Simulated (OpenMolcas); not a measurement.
**Multiconfigurational calculation for V⁴⁺**

V⁴⁺, among 6 point charges of −1.76 e at 1.83 Å, octahedron (Oh), whose field is part of the energies. Computed at this level: state-averaged CASSCF, active space 1 electron in the shell 3d, basis ANO-RCC-VDZP, DKH2 scalar Hamiltonian, spin-orbit coupling by RASSI with atomic mean-field integrals (OpenMolcas).

## Input
```
&GATEWAY
Coord
1

V 0.0 0.0 0.0
Basis=ANO-RCC-VDZP
Group=XYZ
NoMove
AngMom=0.0 0.0 0.0
AMFI
XField
3 Angstrom 0
1.830000 0.000000 0.000000 -1.760000
0.000000 1.830000 0.000000 -1.760000
0.000000 0.000000 1.830000 -1.760000
&SEWARD
&RASSCF
FileOrb=start.orb
Symmetry=1
Spin=2
nActEl=1 0 0
Inactive=3 6
Ras2=5 0
CIRoot=5 5 1
SDav=5
CIMx=300
Iter=120 100
PrWF=0.3
OrbListing=Nothing
MaxOrb=0
>>> COPY $Project.JobIph JOB001
&RASSI
NrOfJobIphs=1 5
1 2 3 4 5
IphNames
JOB001
EJob
SpinOrbit
DIPRint=1.0
SOCoupling=1000.0
Subsets=2
Property=9
'ANGMOM' 1 'ANGMOM' 2 'ANGMOM' 3 'MLTPL  1' 1 'MLTPL  1' 2 'MLTPL  1' 3
'AMFI' 1 'AMFI' 2 'AMFI' 3
SOProperty=3
'ANGMOM' 1 'ANGMOM' 2 'ANGMOM' 3
```

The file start.orb holds starting orbitals from an earlier step. A driver script formed the levels outside the program, from RASSI's spin-orbit matrix and the active-space energies, averaged over the components of each term or state.

Launched with:
```bash
OMP_NUM_THREADS=1 MOLCAS_MEM=1689 MOLCAS_PROJECT=a pymolcas a.inp > a.log  # once for each step of the input, in one work folder
```

## Log (extracts)
```
--- SEWARD ---
Basis set label: V.ANO-RCC...5S4P2D1F.

      Electronic valence basis set:
      ------------------
      Associated Effective Charge  23.000000 au
      Associated Actual Charge     23.000000 au
      Nuclear Model: Point charge

      Shell  nPrim  nBasis  Cartesian Spherical Contaminant
         s      21       5        X
         p      15       4        X
         d      10       2                 X
         f       6       1                 X
                  Relativistic Douglas-Kroll-Hess integrals:
                    - DKH order of Hamiltonian: 2
                    - DKH order of Properties : 0
                  Atomic mean-field integrals
--- RASSCF ---
Wave function specifications:
      -----------------------------

      Number of closed shell electrons          18
      Number of electrons in active shells       1
      Max number of holes in RAS1 space          0
      Max nr of electrons in RAS3 space          0
      Number of inactive orbitals                9
      Number of active orbitals                  5
      Number of secondary orbitals              20
      Spin quantum number                      0.5
      State symmetry                             1
Orbital specifications:
      -----------------------

      Symmetry species                           1   2
                                                ag  au
      Frozen orbitals                            0   0
      Inactive orbitals                          3   6
      Active orbitals                            5   0
      RAS1 orbitals                              0   0
      RAS2 orbitals                              5   0
      RAS3 orbitals                              0   0
      Secondary orbitals                         7  13
      Deleted orbitals                           0   0
      Number of basis functions                 15  19
      Number of CSFs                             5
      Number of root(s) required                 5
      Iter CI   SX   CI       RASSCF       Energy    max ROT     max BLB   max BLB  Level Ln srch  Step   QN
          iter iter root      energy       change     param      element    value   shift minimum  type update
 Nr of preliminary CI iterations:   1
        1   1    6    0  -956.63734682    0.00E+00  -2.63E-01*   6  12 2 -5.30E-01*  0.56   0.00    SX    NO
        2   1    5    0  -956.89626654   -2.59E-01* -5.63E-02    1  10 2 -4.52E-02*  0.67   0.00    SX    NO
        3   1    5    0  -956.90268627   -6.42E-03* -1.31E-02    6  12 2  1.27E-02*  0.69   0.00    SX    NO
        4   1    4    0  -956.90311011   -4.24E-04* -3.75E-03    6  12 2  4.10E-03*  0.70   0.00    SX    NO
        5   1    4    0  -956.90314271   -3.26E-05* -1.50E-03    4  10 2  1.18E-03*  0.70   1.39    QN   YES
        6   1    3    0  -956.90314547   -2.76E-06* -2.44E-05    3  10 1  1.39E-05   0.70   1.01    QN   YES
        7   1    3    0  -956.90314547   -8.56E-10  -6.45E-06    3   9 1 -3.09E-06   0.70   1.24    QN   YES
      Convergence after  7 iterations
        8   1    3    0  -956.90314547   -4.16E-11  -6.45E-06    4   7 2 -2.74E-07   0.70   1.24    QN   YES
      Natural orbitals and occupation numbers for root  1
      sym 1:   1.000000   0.000000   0.000000  -0.000000  -0.000000
      Natural orbitals and occupation numbers for root  2
      sym 1:   0.000000   1.000000   0.000000   0.000000   0.000000
      Natural orbitals and occupation numbers for root  3
      sym 1:  -0.000000   0.000000   0.000000   1.000000  -0.000000
::    RASSCF root number  1 Total energy:   -956.91293772
::    RASSCF root number  2 Total energy:   -956.91293772
::    RASSCF root number  3 Total energy:   -956.91293772
::    RASSCF root number  4 Total energy:   -956.88845710
::    RASSCF root number  5 Total energy:   -956.88845710
--- RASSI ---
SPIN-FREE ENERGIES:
  (Shifted by EMIN (a.u.) =       -956.9129377190)

 SF State       Relative EMIN(au)   Rel lowest level(eV)    D:o, cm**(-1)      L_eff

     1             0.0000000000        0.0000000000              0.0000         2.0
     2             0.0000000000        0.0000000000              0.0000         2.0
     3             0.0000000000        0.0000000000              0.0000         2.0
     4             0.0244806226        0.6661516774           5372.8756         2.0
     5             0.0244806226        0.6661516774           5372.8756         2.0
     Dipole printing threshold changed to   1.00000000E+00
Eigenvalues of complex Hamiltonian:
   -----------------------------------
  (Shifted by EMIN (a.u.) =       -956.9129377190)

 SO State       Relative EMIN(au)   Rel lowest level(eV)    D:o, cm**(-1)     J-value

     1            -0.0006076955        0.0000000000              0.0000         1.7
     2            -0.0006076955        0.0000000000              0.0000         1.6
     3            -0.0006076955        0.0000000000              0.0000         1.3
     4            -0.0006076955        0.0000000000              0.0000         1.3
     5             0.0010727803        0.0457280756            368.8218         2.0
     6             0.0010727803        0.0457280756            368.8218         2.0
     7             0.0245519280        0.6846282326           5521.8991         2.1
     8             0.0245519280        0.6846282326           5521.8991         2.1
     9             0.0245519280        0.6846282326           5521.8991         1.2
    10             0.0245519280        0.6846282326           5521.8991         1.2
Weights of the five most important spin-orbit-free states for each spin-orbit state.

 SO State  Total energy (au)           Spin-free states, spin, and weights
 -------------------------------------------------------------------------------------------------------
    1        -0.000608       3 0.5  0.6049    2 0.5  0.2831    1 0.5  0.1092    5 0.5  0.0022    4 0.5  0.0006
    2        -0.000608       2 0.5  0.5285    1 0.5  0.2857    3 0.5  0.1830    5 0.5  0.0019    4 0.5  0.0010
    3        -0.000608       3 0.5  0.5417    1 0.5  0.4333    2 0.5  0.0222    4 0.5  0.0019    5 0.5  0.0009
    4        -0.000608       1 0.5  0.5014    2 0.5  0.4958    4 0.5  0.0021    5 0.5  0.0007    3 0.5  0.0000
    5         0.001073       2 0.5  0.3333    3 0.5  0.3333    1 0.5  0.3333    4 0.5  0.0000    5 0.5  0.0000
    6         0.001073       3 0.5  0.3333    2 0.5  0.3333    1 0.5  0.3333    5 0.5  0.0000    4 0.5  0.0000
    7         0.024552       5 0.5  0.9972    2 0.5  0.0014    3 0.5  0.0014    1 0.5  0.0000    4 0.5  0.0000
    8         0.024552       5 0.5  0.9972    2 0.5  0.0014    3 0.5  0.0014    1 0.5  0.0000    4 0.5  0.0000
    9         0.024552       4 0.5  0.9972    1 0.5  0.0019    3 0.5  0.0005    2 0.5  0.0005    5 0.5  0.0000
   10         0.024552       4 0.5  0.9972    1 0.5  0.0019    3 0.5  0.0005    2 0.5  0.0005    5 0.5  0.0000
 -------------------------------------------------------------------------------------------------------
```

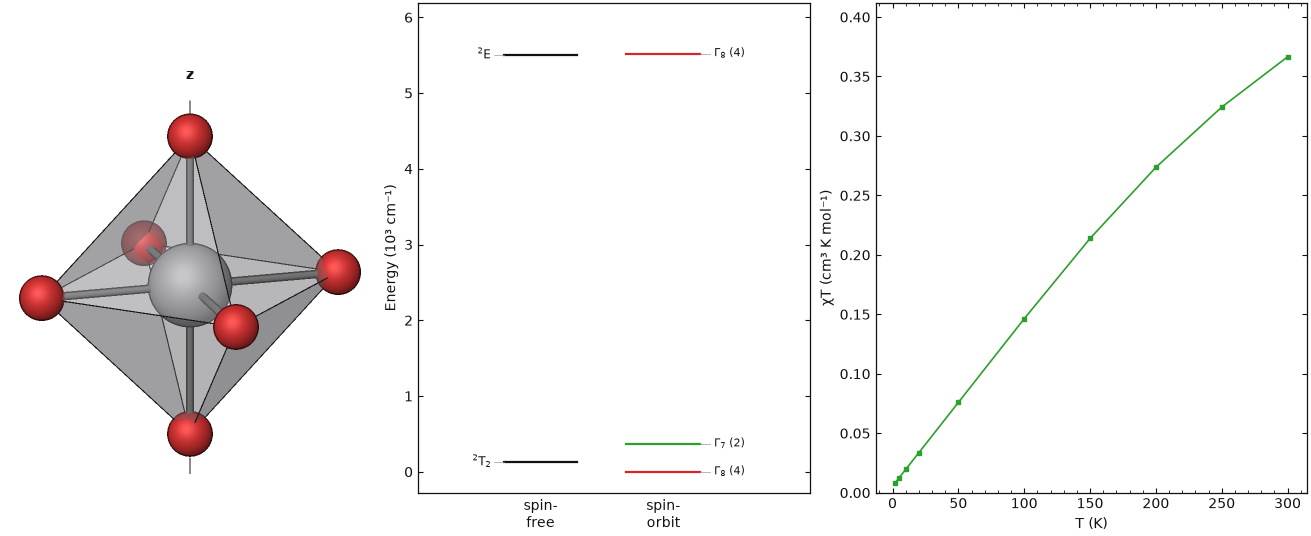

*V⁴⁺ (3d) among 6 point charges of −1.76 e at 1.83 Å, arranged as: octahedron (Oh), with its levels and susceptibility. Labels give the representation in O, Td, D4 or D3 as the site allows (double group for half-integer spin) where it could be assigned and, in brackets, the degeneracy; spin-free states, where drawn, share the zero of the spin-orbit levels. Powder susceptibility by Van Vleck's formula.*

The ground level is Γ₈, 4-fold degenerate, 100 % from states of spin multiplicity 2. The next level lies at 369 cm⁻¹ (Γ₇). The lowest spin-free state is ²T₂, from the free-ion D term; of the same spin there follows at 5,370 cm⁻¹ (²E) above it. A ligand-field fit to the spin-free states gives |10Dq| = 5,370 cm⁻¹. χT is 0.00826 cm³ K mol⁻¹ at 2 K and 0.367 at 300 K, an effective moment of 1.71 μB.

## Results in brief

- outcome: converged
- energy of the lowest spin-free term: −956.91294 hartree
- energy of the lowest spin-orbit level: −956.91355 hartree
- largest spread among components of a term: 0.0 cm⁻¹
- hardware: 1 thread of Arm Neoverse V1, 24 GiB of memory available, shared host
- wall time: 1.8 s

## Notes

To bear in mind: point charges lack covalency, field too small at true ligand charges.
